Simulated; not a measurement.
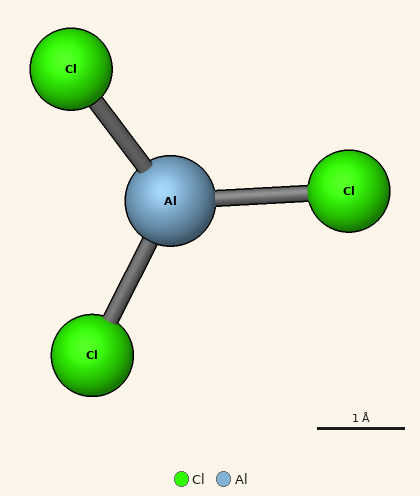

*The structure as given in the input (ball-and-stick view, seen at a tilt). Sticks mark near contacts.*

Bond lengths as drawn: Al–Cl 2.08 Å.

## Geometry relaxation, with input and output: AlCl$_{3}$

- system: AlCl$_{3}$
- method: RKS PBE0-D4/def2-TZVP

Figures and captions count atoms from 1; the log counts them from 0 in places.

## Log
```
Functional definition: PBE0
  name "PBE0"
  cite "Adamo & Barone, J. Chem. Phys. 110, 6158 (1999) doi:10.1063/1.478522"
  cite "Perdew, Burke & Ernzerhof, Phys. Rev. Lett. 77, 3865 (1996) doi:10.1103/PhysRevLett.77.3865"
  parent pbe
  parameter a = 0.25
  parameter kappa = 0.804
  parameter beta = 0.06672455060314922
  exchange = (1 - a)*pbe_x(kappa = kappa, mu = beta*pi^2/3) + a*exact_x
  correlation = pbe_c(beta = beta)
1083 factors; their error is unknown
mean field evaluation 1: about -44155.5383 eV, gradient 2.0e1 eV
mean field evaluation 2: about -44155.6461 eV, gradient 2.1e1 eV
mean field evaluation 4: about -44156.5172 eV, gradient 8.5e-1 eV
mean field evaluation 8: about -44156.6447 eV, gradient 1.1e-2 eV
mean field -44156.64473399 eV, -1622.7267635255 hartree, gradient 1.7e-5 eV, S^2 0.000000; 0 other end points of the search recorded, 0 dependent functions left out
the calculation of the forces begins
reference -44156.64476180 eV, -1622.7267645474 hartree; 32, 32 occupied and 116, 116 virtual orbitals, 1083 factors
relax step   1: F+E_penalty+E_count = -44156.76599598 eV  Δ(F+E_penalty+E_count) = +0.000e0 eV  max|allowed force component| = 4.592e-1 eV/Å  Δτ_max = 0.0000 Å  (22 SCF iters, accepted)
these checks for a lower state are left out or cut short: starts, cluster_reference, orbital_swaps, neighbouring_geometries, increment
1083 factors; their error is unknown
mean field evaluation 16: about -44156.6756 eV, gradient 1.2e-1 eV
mean field -44156.67557386 eV, -1622.7278968695 hartree, gradient 7.4e-5 eV, S^2 0.000000; 0 other end points of the search recorded, 0 dependent functions left out
the calculation of the forces begins
reference -44156.67560167 eV, -1622.7278978917 hartree; 32, 32 occupied and 116, 116 virtual orbitals, 1083 factors
relax step   2: F+E_penalty+E_count = -44156.79685852 eV  Δ(F+E_penalty+E_count) = -3.086e-2 eV  max|allowed force component| = 8.137e-2 eV/Å  Δτ_max = 0.0842 Å  (23 SCF iters, accepted)
these checks for a lower state are left out or cut short: starts, cluster_reference, orbital_swaps, neighbouring_geometries, increment
1083 factors; their error is unknown
mean field -44156.67679478 eV, -1622.7279417377 hartree, gradient 4.2e-5 eV, S^2 0.000000; 0 other end points of the search recorded, 0 dependent functions left out
the calculation of the forces begins
reference -44156.67682259 eV, -1622.7279427595 hartree; 32, 32 occupied and 116, 116 virtual orbitals, 1083 factors
relax step   3: F+E_penalty+E_count = -44156.79818459 eV  Δ(F+E_penalty+E_count) = -1.326e-3 eV  max|allowed force component| = 3.208e-2 eV/Å  Δτ_max = 0.0181 Å  (25 SCF iters, accepted)
these checks for a lower state are left out or cut short: starts, cluster_reference, orbital_swaps, neighbouring_geometries, increment
1083 factors; their error is unknown
mean field -44156.67678538 eV, -1622.7279413924 hartree, gradient 5.1e-5 eV, S^2 0.000000; 0 other end points of the search recorded, 0 dependent functions left out
the calculation of the forces begins
reference -44156.67681318 eV, -1622.7279424138 hartree; 32, 32 occupied and 116, 116 virtual orbitals, 1083 factors
relax step   4: F+E_penalty+E_count = -44156.79826834 eV  Δ(F+E_penalty+E_count) = -8.375e-5 eV  max|allowed force component| = 2.253e-4 eV/Å  Δτ_max = 0.0017 Å  (19 SCF iters, accepted)
1083 factors; their error is unknown
mean field evaluation 32: about -44156.5336 eV, gradient 2.8e0 eV
```

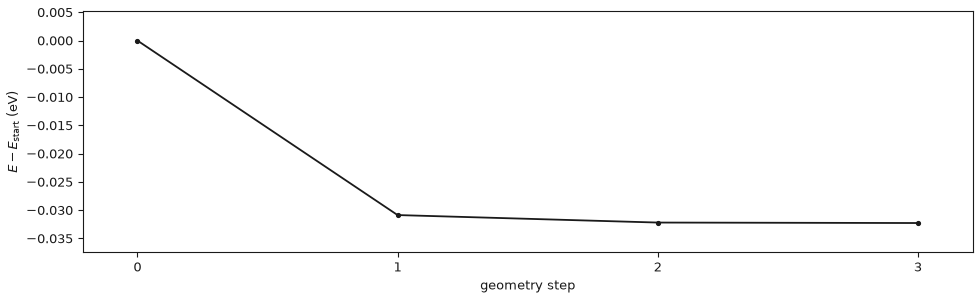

*Progress of the relaxation, step by step (the first geometry is step 0 here and step 1 in the log).*

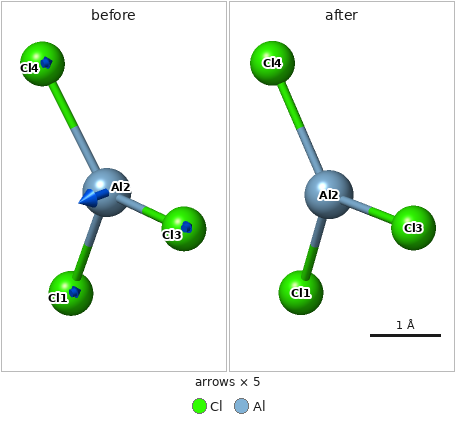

*Before (left) and after (right) the relaxation, at one scale (ball-and-stick view, seen at a tilt). The blue arrows give the displacements, magnified 5 times.*

The energy falls by 0.032 eV in 3 geometry steps. The largest force component goes from 0.46 to 0.00022 eV/Å. The atom that moves furthest after the best rigid fit is Al2 (0.10 Å). By element the largest moves are Al 0.10 Å, Cl 0.03 Å. Distances before and after: Al2–Cl3 2.079 → 2.069 Å. (Atoms are counted from 1 in the order of the input.)

```
mean field -44156.67678538 eV, -1622.7279413924 hartree, gradient 5.1e-5 eV, S^2 0.000000; 1 other end points of the search recorded, 0 dependent functions left out
the calculation of the forces begins
reference -44156.67681318 eV, -1622.7279424138 hartree; 32, 32 occupied and 116, 116 virtual orbitals, 1083 factors
Total energy: -44156.79829614 eV, -1622.7324068302 hartree
Atom 0 at    -1.321496    -1.752819     0.338841 Å, force     0.000130     0.000166     0.000024 eV/Å
Atom 1 at    -0.081752    -0.150028     0.756185 Å, force     0.000008    -0.000007     0.000058 eV/Å
Atom 2 at     1.965683    -0.426573     0.863842 Å, force    -0.000225     0.000033    -0.000031 eV/Å
Atom 3 at    -0.889490     1.729249     1.065913 Å, force     0.000087    -0.000192    -0.000051 eV/Å
Dipole moment:     0.000018     0.000023    -0.000010 e Å
```

## Trajectory as extended XYZ (Å, eV, eV/Å), 4 frames, from step=1 to step=4
```
4
Properties=species:S:1:pos:R:3:forces:R:3 step=1 energy=-44156.76600
Cl   -1.3279   -1.7594    0.3721    0.0941   0.1239  -0.1266
Al   -0.0723   -0.1299    0.6556   -0.0122  -0.0930   0.4592
Cl    1.9697   -0.4347    0.8976   -0.1534   0.0544  -0.1623
Cl   -0.8965    1.7239    1.0994    0.0715  -0.0853  -0.1703
4
Properties=species:S:1:pos:R:3:forces:R:3 step=2 energy=-44156.79686
Cl   -1.3240   -1.7570    0.3442    0.0442   0.0605  -0.0128
Al   -0.0805   -0.1464    0.7378   -0.0049  -0.0165   0.0814
Cl    1.9686   -0.4282    0.8701   -0.0685   0.0149  -0.0308
Cl   -0.8912    1.7314    1.0726    0.0292  -0.0589  -0.0377
4
Properties=species:S:1:pos:R:3:forces:R:3 step=3 energy=-44156.79818
Cl   -1.3225   -1.7542    0.3387    0.0195   0.0255   0.0056
Al   -0.0817   -0.1499    0.7555   -0.0001  -0.0006   0.0031
Cl    1.9673   -0.4268    0.8642   -0.0321   0.0045  -0.0027
Cl   -0.8901    1.7308    1.0664    0.0127  -0.0294  -0.0059
4
Properties=species:S:1:pos:R:3:forces:R:3 step=4 energy=-44156.79827
Cl   -1.3215   -1.7528    0.3388    0.0001   0.0002   0.0000
Al   -0.0818   -0.1500    0.7562    0.0000   0.0000   0.0001
Cl    1.9657   -0.4266    0.8638   -0.0002   0.0000   0.0000
Cl   -0.8895    1.7292    1.0659    0.0001  -0.0002  -0.0001
```

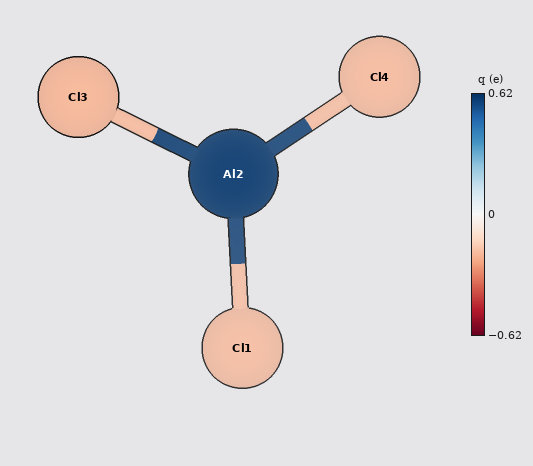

*Mulliken charges, as the colour of each atom (ball-and-stick view, seen on its broad side; atoms are numbered from 1 in the order of the input; Mulliken charges depend strongly on the basis).*

By element: Cl −0.20 and Al +0.59 e.

This output came from the following input.

## Input file
```yaml
crystal:
  periodic: [false, false, false]
  atoms:
    - {symbol: Cl, position_ang: [-1.327905, -1.759445, 0.372140]}
    - {symbol: Al, position_ang: [-0.072298, -0.129947, 0.655608]}
    - {symbol: Cl, position_ang: [1.969659, -0.434658, 0.897625]}
    - {symbol: Cl, position_ang: [-0.896510, 1.723878, 1.099408]}
basis:
  gaussian: {orbitals: def2-TZVP}
hamiltonian: {xc: pbe0, dispersion: d4}
relax: {f_tol: 0.005, max_steps: 200}
```

Run as:
```bash
dft run in.yaml --threads 4 --pin off --events-out ev --progress --plain --max-ram 9574MiB
```

## Summary

| quantity | value |
| --- | --- |
| outcome | converged |
| total energy | −44156.7983 eV |
| mean-field energy | −44156.6768 eV |
| dispersion energy | −0.1215 eV |
| SCF solution under orbital rotations | stable |
| largest force (length of the vector) at the end | under 0.001 eV/Å |
| dipole moment | 0.00 D |
| hardware | 4 threads of Arm Neoverse V2, 23 GiB of memory available, shared host |
| wall time | 6 s (CPU time 22 s) |
| peak memory | 0.47 GiB |
